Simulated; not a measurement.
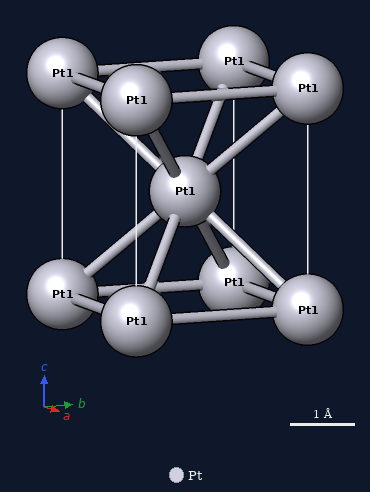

Figure 1. The structure (ball-and-stick view of the cell 2 times as large as that of the calculation, set on its symmetry axes, seen slightly off an axis; atoms are numbered from 1 in the order of the input). Near neighbours in the crystal (not all of them lie inside the picture): Pt has 12 Pt at 2.72 to 2.94 Å.

**Run report: Pt, single-point calculation**

Pt (1 atom in the cell), computed with DFT, PBEsol, plane waves, PAW, no spin polarisation.

The structure derives from a Materials Project entry. Some settings of this run were made unusual or wrong on purpose. Figures and captions count atoms from 1; the log counts them from 0 in places.

## Input file
```yaml
crystal:
  lattice:
    - [-1.4684590577, 1.4684590577, 1.7621508693]
    - [1.4684590577, -1.4684590577, 1.7621508693]
    - [1.4684590577, 1.4684590577, -1.7621508693]
  atoms:
    - { symbol: Pt, position: [0.0, 0.0, 0.0] }
basis:
  ecutwfc: 420
kpoints:
  mp_grid: { grid: [30, 30, 30] }
hamiltonian:
  xc: pbesol
scf:
  occupations: { method: fixed }
  max_iter: 80
output:
  forces: true
  eigenvalues: true
  stress: true
```

Run as:
```bash
dft run input.yaml --threads 1 --pin off --max-ram 2560MiB --backend cpu --events-out ev --progress --plain --runs-dir out
```

## The program's output
```
Engine: dft, aarch64-unknown-linux-gnu
Pseudopotentials: kind: paw
Pseudopotential: Pt, paw, valence charge 18, recommended cutoff 420 eV (normal), Pt.paw
Functional definition: PBEsol
  exchange = pbesol_x
  correlation = pbesol_c
Crystal: 1 atoms, lattice volume = 15.199 Å³
Basis set: ecut = 420 eV, 305 PW (Γ), exchange–correlation on 40×40×40 points (8 copies of the dense FFT grid, shifted against one another)
Bands: 13, of which v1, the nominal top of the filled ones, is band 9 counted from 1 (8 counted from 0)
Symmetry: 16 space group operations
Space group: I4/mmm (ITA 139), of the structure as read, at distance tolerance 2.5e-5 Å
k-points: 1992 of 27000
Non-local potential: Pt, projectors of the file, l = 0: 3, l = 1: 2, l = 2: 2, l = 3: 1
PAW form: soft (Blöchl's): semilocal exchange-correlation on the pseudo side does not see the compensation charge
PAW frozen core: Pt, regenerated for the run's functional, and the local potential with it (the file was generated under x = pbe(κ = 0.804, μ = 0.2195149727645171), c = pbe(β = 0.06672455060314922))
PAW one-centre angular grid: Pt, 590 points (default); XC on 64 Gauss nodes
Initial density: superposition of atomic densities (neutral atoms: chi_scale 0, normalization atom), corrected by the library's trained network
Initial wavefunctions: pseudopotential atomic-orbital guess
Functional: x = pbesol(κ = 0.804, μ = 0.12345679012345678), c = pbesol(β = 0.046)
SCF iter   1: F=—  HF=-12383.320830 eV  |F-HF|=—  |Δ(HF+E_count)|=         —  Δρ=3.48e-2  dr2=3.34e-2  ethr=1.77e-3  ⟨swp⟩=4.4  Hψ=129495  notcnv=0  defer=3795
preconditioner: auto → none  [insulator: Δε(μ)=0.000 eV  Ē_g=14.832 eV  n_scr=8 (ndim 8)  ℏωp=30.1 eV  f_vac=0.000  ε∞_Penn≈5.1]
SCF iter   2: F=—  HF=-12383.311437 eV  |F-HF|=—  |Δ(HF+E_count)|=   9.39e-3  Δρ=1.57e-2  dr2=6.50e-3  ethr=1.86e-4  ⟨swp⟩=1.2  Hψ=42240  notcnv=0  defer=2060
SCF iter   3: F=—  HF=-12383.309362 eV  |F-HF|=—  |Δ(HF+E_count)|=   2.08e-3  Δρ=8.04e-4  dr2=5.64e-5  ethr=3.61e-5  ⟨swp⟩=2.0  Hψ=29846  notcnv=0  defer=3913
SCF iter   4: F=—  HF=-12383.309349 eV  |F-HF|=—  |Δ(HF+E_count)|=   1.28e-5  Δρ=1.91e-4  dr2=4.71e-6  ethr=3.13e-7  ⟨swp⟩=2.2  Hψ=41937  notcnv=0  defer=1118
SCF iter   5: F=—  HF=-12383.309348 eV  |F-HF|=—  |Δ(HF+E_count)|=   1.28e-6  Δρ=4.38e-5  dr2=1.11e-7  ethr=2.61e-8  ⟨swp⟩=2.1  Hψ=35880  notcnv=0  defer=854
SCF iter   6: F=-12383.309348 eV  HF=-12383.309348 eV  |F-HF|=1.02e-9  |Δ(HF+E_count)|=   7.70e-8  Δρ=6.15e-6  dr2=1.57e-9  ethr=5.56e-10  ⟨swp⟩=6.0  Hψ=108521  notcnv=0
SCF 1 converged in 6 iterations: F = -12383.309348 eV  dr2 = 1.57e-9
  greatest PAW one-centre occupation: 1.000 electrons in one spin orbital (limit 2), on the Pt atom at site 0 (counted from 0), in its partial waves of l = 0
SCF converged after 6 iterations
Free energy (F): -12383.309348 eV
Harris-Foulkes:  -12383.309348 eV  (|F-HF|=1.02e-9)
Internal energy: -12383.309348 eV  (E = F + TS)
E sigma→0 (E₀):  -12383.309348 eV
Fermi energy:    24.019732 eV
--- Per-component energies (eV) ---
  E_band       = -133.960962
  E_kinetic    = 638.539095
  E_local      = -1475.806871  (includes V_loc(G=0)·N_el)
  E_nonlocal   = 203.565288
  E_hartree    = 546.705976
  E_xc         = -260.321118
  E_vxc        = -302.382959  (∫ρ·V_xc dr)
  E_paw        = -9316.575897  (= ΣΔE_a)
  E_vpaw       = -291.288247  (= ΣTr[D̂ρ^β])
  E_aug_tail   = 0.000175  (compensation charges beyond the density's cutoff)
  E_ewald      = -2719.702977
  E_core_change = 0.286981  (= ΣΔE_core)
  E_smearing   = -0.000000  (= −TS)
  E_closure    = -0.000000  (closes the sum)
  Σ components = -12383.309348   (vs F -12383.309348, Δ=0.00e0)
--- Forces (eV/Å), atoms counted from 1 ---
  atom   1  Pt    -0.00000000    -0.00000000     0.00000000
  max |Σ_I F_I| component: 4.31e-32 eV/Å
--- Stress (GPa, compression-positive) ---
        3.772253       0.000000      -0.000000
        0.000000       3.772253       0.000000
        0.000000       0.000000      13.008278
  P = ⅓ Tr σ = 6.8509 GPa (68.509 kbar)
--- Band table (eV; the first three rows and the last of 1992) ---
  k-point 0: bands = ["-75.4477", "-29.4394", "-29.3946", "-29.3946", "12.7773", "18.8935", "18.8935", "20.2853", "20.5285", "22.0600", "38.0828", "41.0550", "41.0550"]
  k-point 1: bands = ["-75.4473", "-29.4415", "-29.3997", "-29.3953", "12.8310", "18.8640", "18.9325", "20.2710", "20.5456", "22.0419", "38.1665", "41.0347", "41.0716"]
  k-point 2: bands = ["-75.4461", "-29.4480", "-29.4146", "-29.3973", "12.9906", "18.7776", "19.0489", "20.2244", "20.5967", "21.9959", "38.4144", "40.9838", "41.1087"]
  k-point 1991: bands = ["-75.3901", "-29.8773", "-29.6648", "-29.6648", "16.0749", "16.3983", "23.0947", "23.5570", "23.5570", "27.1280", "32.4075", "32.4075", "34.5176"]
```

## Outcome

- outcome: converged
- space group (tolerance 0.01 Å): I4/mmm (139)
- electrons treated: 18
- free energy: −12383.3093 eV
- Fermi energy: 24.020 eV
- gap on the k-point mesh: none (metallic)
- pressure: 6.85 GPa
- largest force (length of the vector): under 0.001 eV/Å
- hardware: 1 thread of Arm Neoverse V1, 24 GiB of memory available, shared host
- wall time: 26 s
- peak memory: 0.62 GiB

## What went wrong

A setting was made wrong on purpose: fixed occupations whatever the gap (`scf.occupations`). Fixed occupations are valid only where a gap stays open. The program still converged, but the numbers can't be taken as results for the intended system. Warnings of the run: filled and empty bands overlap.
